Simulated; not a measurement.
# Bands of CuCl along high-symmetry lines

CuCl, trigonal, space group R3m (No. 160), a = 3.731 Å and c = 9.463 Å. These bands were taken from an r²SCAN calculation by the program (a plane-wave cutoff of 500 eV and 9 × 9 × 9 k-points). Dots are the computed points. Zero is the top of the valence band.

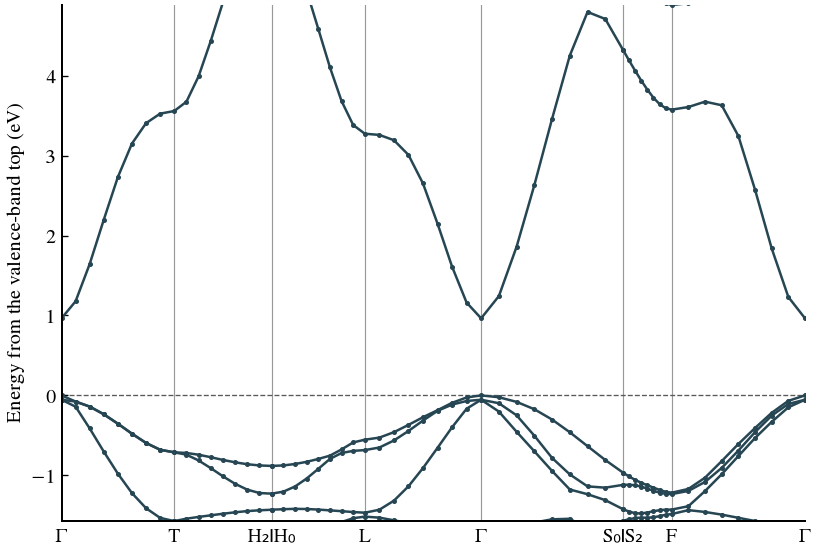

Both band edges lie at Γ on this path. The gap is 0.96 eV and direct on this path, to within 0.01 eV. This is not the usual form of CuCl, which has the space group F4̄3m.

The run (SCF, dense-mesh levels and bands, from a saved state, r2SCAN, CuCl, 2 atoms, k-mesh 9×9×9, cutoff 500 eV, dense mesh 12×12×12) took 8.9 s on 4 threads of Arm Neoverse V1, shared host. The earlier runs whose files it reads are not counted.
